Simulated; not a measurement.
## Collinear magnetic orders of FeP

Wanted: the moments of FeP and the energy of each order that was tried.

Main program and level: unnamed code; LDA; plane-wave spin-polarised DFT, collinear, default PAW files, self-consistent single point.

**Measured values to reproduce.**

For FeP, MnP-type orthorhombic, helimagnetic (earlier literature work), “Anisotropic hyperfine interactions in FeP studied by 57Fe Mossbauer spectroscopy and 31P NMR” (2015, arxiv:1509.06953) quotes earlier work: moment (Fe2 moment in the two-site helical model) 0.46 μB [literature value from one of two magnetic models that the neutron data could not …].

Report form: the programs' logs are mostly left out.

### 1. Set-up

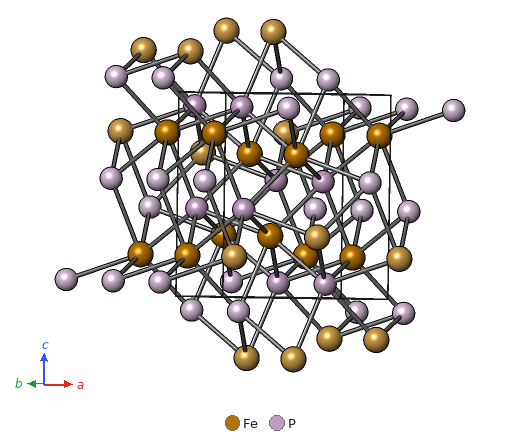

The cell as given, slightly off an axis (iron orange, phosphorus pink). 1×2×1 cells are drawn. Some periodic images of atoms are drawn too.

### 2. Start 1: ferro ++++

The first start has every moment pointing the same way.

File input.yaml:

```yaml
crystal:
  lattice:
    - [5.187, 0.0, 0.0]
    - [0.0, 3.093, 0.0]
    - [0.0, 0.0, 5.793]
  atoms:
    - { symbol: Fe, position: [0.995, 0.75, 0.2], spin: 2.8 }
    - { symbol: Fe, position: [0.005, 0.25, 0.8], spin: 2.8 }
    - { symbol: Fe, position: [0.505, 0.25, 0.7], spin: 2.8 }
    - { symbol: Fe, position: [0.495, 0.75, 0.3], spin: 2.8 }
    - { symbol: P, position: [0.81, 0.75, 0.57] }
    - { symbol: P, position: [0.19, 0.25, 0.43] }
    - { symbol: P, position: [0.69, 0.25, 0.07] }
    - { symbol: P, position: [0.31, 0.75, 0.93] }
magnetization:
  spin_polarized: true
kpoints:
  mp_grid: { grid: [10, 14, 8] }
hamiltonian:
  xc: lda
scf:
  occupations: { method: fermi_dirac, width: 0.05 }
  lower_state_search: "off"
checkpoint:
  write: ground.run
  compress: false
  write_wavefunctions: false
  write_every: 100000
```

Launch:

```
$ dft run input.yaml --threads 4 --pin off --max-ram 8192MiB --backend cpu --events-out ev --progress --plain --runs-dir out
```

Run time: 65 s. Hardware: 4 threads of Arm Neoverse V2, shared host; peak memory 1.7 GiB; 4.2 min of CPU time.

Site moment by atom:

```csv
atom,site moment (μB)
Fe1,0.383
Fe2,0.383
Fe3,0.383
Fe4,0.383
P5,-0.018
P6,-0.018
P7,-0.018
P8,-0.018
```

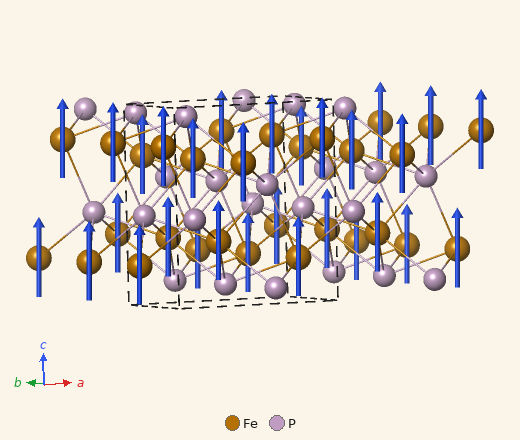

Site moment as arrows, the longest 0.383 μB. Up and down stand for the sign. Arrows give size and sign along the axis of quantisation, drawn up and down the page. 2×3×1 cells are drawn. Some periodic images of atoms are drawn too.

The run ends ferromagnetic, with moments up to 0.383 μB.

### 3. Start 2: antiferro +−+−

Now an order with opposed moments, at the same cutoff and smearing.

input.yaml, the sections that differ from step 2:

```yaml
crystal:
  lattice:
    - [5.187, 0.0, 0.0]
    - [0.0, 3.093, 0.0]
    - [0.0, 0.0, 5.793]
  atoms:
    - { symbol: Fe, position: [0.995, 0.75, 0.2], spin: 2.8 }
    - { symbol: Fe, position: [0.005, 0.25, 0.8], spin: -2.8 }
    - { symbol: Fe, position: [0.505, 0.25, 0.7], spin: 2.8 }
    - { symbol: Fe, position: [0.495, 0.75, 0.3], spin: -2.8 }
    - { symbol: P, position: [0.81, 0.75, 0.57] }
    - { symbol: P, position: [0.19, 0.25, 0.43] }
    - { symbol: P, position: [0.69, 0.25, 0.07] }
    - { symbol: P, position: [0.31, 0.75, 0.93] }
# magnetization, kpoints, hamiltonian, scf, checkpoint: as in step 2
```

It took 1.8 min on 4 threads; peak memory 1.8 GiB; 7.3 min of CPU time.

Site moment by atom:

```csv
atom,site moment (μB)
Fe1,0.582
Fe2,-0.582
Fe3,0.582
Fe4,-0.582
P5,0.000
P6,0.000
P7,0.000
P8,0.000
```

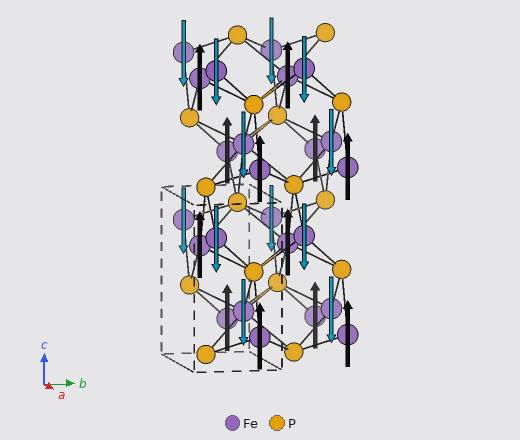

Site moment as arrows, the longest 0.582 μB. Up and down stand for the sign. Arrows give size and sign along the axis of quantisation, drawn up and down the page. The two directions have two colours. 1×2×2 cells are drawn. Some periodic images of atoms are drawn too.

The run ends antiferromagnetic, with moments up to 0.582 μB, 4.93 meV an atom below the first run in free energy.

### 4. Run 3 (antiferro +−−+)

A self-consistent run from these starting moments shows which magnetic state they lead to.

Edit input.yaml of step 3 so:

```diff
@@ -8,4 +8,4 @@
     - { symbol: Fe, position: [0.005, 0.25, 0.8], spin: -2.8 }
-    - { symbol: Fe, position: [0.505, 0.25, 0.7], spin: 2.8 }
-    - { symbol: Fe, position: [0.495, 0.75, 0.3], spin: -2.8 }
+    - { symbol: Fe, position: [0.505, 0.25, 0.7], spin: -2.8 }
+    - { symbol: Fe, position: [0.495, 0.75, 0.3], spin: 2.8 }
     - { symbol: P, position: [0.81, 0.75, 0.57] }
```

Wall time 2.1 min (4 threads); peak memory 1.8 GiB.

Site moment by atom:

```csv
atom,site moment (μB)
Fe1,0.516
Fe2,-0.516
Fe3,-0.516
Fe4,0.516
P5,0.001
P6,-0.001
P7,-0.001
P8,0.001
```

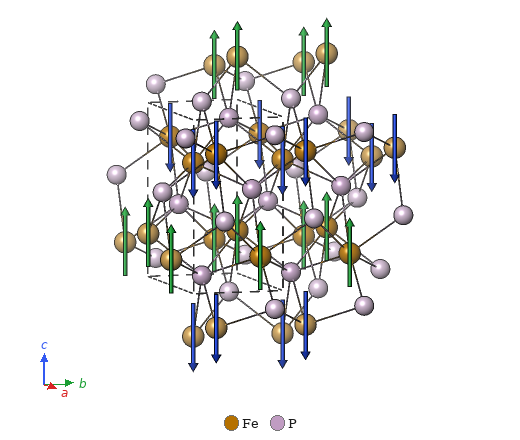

Site moment as arrows, the longest 0.516 μB. Up and down stand for the sign. Arrows give size and sign along the axis of quantisation, drawn up and down the page. The two directions have two colours. 1×2×1 cells are drawn. Some periodic images of atoms are drawn too.

The run ends antiferromagnetic, with moments up to 0.516 μB, 4.54 meV an atom below the first run in free energy.

### 5. Run 4 (antiferro q=(0,0,1/2) +−−++−+−)

Wavevectors q are in fractions of the reciprocal vectors of the first cell as typed.

The cell is doubled to 16 atoms to hold this order.

File input.yaml:

```yaml
crystal:
  lattice:
    - [5.187, 0.0, 0.0]
    - [0.0, 3.093, 0.0]
    - [0.0, 0.0, 11.586]
  atoms:
    - { symbol: Fe, position: [0.995, 0.75, 0.1], spin: 2.8 }
    - { symbol: Fe, position: [0.995, 0.75, 0.6], spin: -2.8 }
    - { symbol: Fe, position: [0.005, 0.25, 0.4], spin: -2.8 }
    - { symbol: Fe, position: [0.005, 0.25, 0.9], spin: 2.8 }
    - { symbol: Fe, position: [0.505, 0.25, 0.35], spin: 2.8 }
    - { symbol: Fe, position: [0.505, 0.25, 0.85], spin: -2.8 }
    - { symbol: Fe, position: [0.495, 0.75, 0.15], spin: 2.8 }
    - { symbol: Fe, position: [0.495, 0.75, 0.65], spin: -2.8 }
    - { symbol: P, position: [0.81, 0.75, 0.285] }
    - { symbol: P, position: [0.81, 0.75, 0.785] }
    - { symbol: P, position: [0.19, 0.25, 0.215] }
    - { symbol: P, position: [0.19, 0.25, 0.715] }
    - { symbol: P, position: [0.69, 0.25, 0.035] }
    - { symbol: P, position: [0.69, 0.25, 0.535] }
    - { symbol: P, position: [0.31, 0.75, 0.465] }
    - { symbol: P, position: [0.31, 0.75, 0.965] }
magnetization:
  spin_polarized: true
kpoints:
  mp_grid: { grid: [10, 14, 4] }
hamiltonian:
  xc: lda
scf:
  occupations: { method: fermi_dirac, width: 0.05 }
  lower_state_search: "off"
checkpoint:
  write: ground.run
  compress: false
  write_wavefunctions: false
  write_every: 100000
```

Wall time 2.6 min (4 threads); peak memory 3.2 GiB.

The run ends antiferromagnetic, with moments up to 0.579 μB, 4.10 meV an atom below the first run in free energy.

### 6. Order 5, typed as antiferro q=(0,0,1/2) +−+−+−−+

The density is converged from the given moments; the state reached depends on that start.

The cell is doubled to 16 atoms to hold this order.

input.yaml, the sections that differ from step 5:

```yaml
crystal:
  lattice:
    - [5.187, 0.0, 0.0]
    - [0.0, 3.093, 0.0]
    - [0.0, 0.0, 11.586]
  atoms:
    - { symbol: Fe, position: [0.995, 0.75, 0.1], spin: 2.8 }
    - { symbol: Fe, position: [0.995, 0.75, 0.6], spin: -2.8 }
    - { symbol: Fe, position: [0.005, 0.25, 0.4], spin: 2.8 }
    - { symbol: Fe, position: [0.005, 0.25, 0.9], spin: -2.8 }
    - { symbol: Fe, position: [0.505, 0.25, 0.35], spin: 2.8 }
    - { symbol: Fe, position: [0.505, 0.25, 0.85], spin: -2.8 }
    - { symbol: Fe, position: [0.495, 0.75, 0.15], spin: -2.8 }
    - { symbol: Fe, position: [0.495, 0.75, 0.65], spin: 2.8 }
    - { symbol: P, position: [0.81, 0.75, 0.285] }
    - { symbol: P, position: [0.81, 0.75, 0.785] }
    - { symbol: P, position: [0.19, 0.25, 0.215] }
    - { symbol: P, position: [0.19, 0.25, 0.715] }
    - { symbol: P, position: [0.69, 0.25, 0.035] }
    - { symbol: P, position: [0.69, 0.25, 0.535] }
    - { symbol: P, position: [0.31, 0.75, 0.465] }
    - { symbol: P, position: [0.31, 0.75, 0.965] }
# magnetization, kpoints, hamiltonian, scf, checkpoint: as in step 5
```

Wall time 2.9 min (4 threads); peak memory 3.2 GiB.

The run ends antiferromagnetic, with moments up to 0.524 μB, 1.99 meV an atom below the first run in free energy.

### 7. Order 6, typed as antiferro ++−−

input.yaml, the sections that differ from step 6:

```yaml
crystal:
  lattice:
    - [5.187, 0.0, 0.0]
    - [0.0, 3.093, 0.0]
    - [0.0, 0.0, 5.793]
  atoms:
    - { symbol: Fe, position: [0.995, 0.75, 0.2], spin: 2.8 }
    - { symbol: Fe, position: [0.005, 0.25, 0.8], spin: 2.8 }
    - { symbol: Fe, position: [0.505, 0.25, 0.7], spin: -2.8 }
    - { symbol: Fe, position: [0.495, 0.75, 0.3], spin: -2.8 }
    - { symbol: P, position: [0.81, 0.75, 0.57] }
    - { symbol: P, position: [0.19, 0.25, 0.43] }
    - { symbol: P, position: [0.69, 0.25, 0.07] }
    - { symbol: P, position: [0.31, 0.75, 0.93] }
kpoints:
  mp_grid: { grid: [10, 14, 8] }
# magnetization, hamiltonian, scf, checkpoint: as in step 6
```

The job ended after 94 s (4 threads; peak memory 2.2 GiB).

The run ends antiferromagnetic, with moments up to 0.524 μB, 3.45 meV an atom below the first run in free energy.

### 8. The states side by side

Lowest of the starts tried; no proof of the ground state. Ranking, by row:

```csv
typed order,final state,order kept,energy over the lowest (meV an atom),energy (meV a magnetic atom),largest moment (μB),net moment (μB a cell),atoms
antiferro +-+-,antiferromagnetic,yes,0,0,0.582,0,8
antiferro +--+,antiferromagnetic,yes,0.394,0.787,0.516,0,8
"antiferro q=(0,0,1/2) +--++-+-",antiferromagnetic,yes,0.828,1.655,0.579,0,16
antiferro ++--,antiferromagnetic,yes,1.478,2.955,0.524,0,8
"antiferro q=(0,0,1/2) +-+-+--+",antiferromagnetic,yes,2.937,5.873,0.524,0,16
ferro ++++,ferromagnetic,yes,4.929,9.858,0.383,1.457,8
```

### 9. Outcome

| Item | Value |
| --- | --- |
| lowest state found | antiferromagnetic (typed antiferro +−+−) |
| largest site moment in that state | 0.582 μB |
| net moment a cell in that state | 0 μB |
| next state | antiferromagnetic, 0.787 meV a magnetic atom higher |

Of the runs that finished, the antiferromagnetic state from the start «antiferro +−+−» lies lowest, with moments up to 0.582 μB, 0.79 meV a magnetic atom below the next, another antiferromagnetic state. The two lowest states lie so close that the mesh, the functional or spin–orbit coupling could swap them. These are free energies at a smearing of 0.05 eV; extrapolated to zero width the step to the next state is 0.638 meV a magnetic atom.

Caveats: Only free energies at a smearing of 0.05 eV are compared; with states at the Fermi level the differences shift at zero width. Only 6 distinct collinear end states were compared; further patterns, canted and longer-period orders are not in the ranking. Computed site moments are spin alone, inside a sphere; measured ones hold the orbital part as well. The cell is a database entry; whether it is the phase that this substance takes at low temperature was not checked, so the results belong to this structure alone. The program's own search for lower states was off in the run that this rests on.

Calculation against experiment:

| quantity | measured | LDA |
| --- | --- | --- |
| moment (Fe) (μB) | 0.46 | 0.58 (+26.5 %) |

Measured values from arxiv:1509.06953 (2015).

**Verdict.** The moment is off by +26.5 %. No cell relaxation is part of this session.

[Logs and program files are shortened in this print: banners, set-up blocks, solver, clock and traceback lines can be left out without a mark of their own.]

[Logs are printed without paths, hosts, clocks, repeated set-up lines and the standing remarks that a program may print on its own settings, such as how far it seeks lower states.]

[Hosts, paths, dates, database ids (printed as entryN), source tags and the programs' standing remarks are cut or masked in the printed files.]

[Where a cell is said to come from a database of computed structures, the database is the Materials Project.]
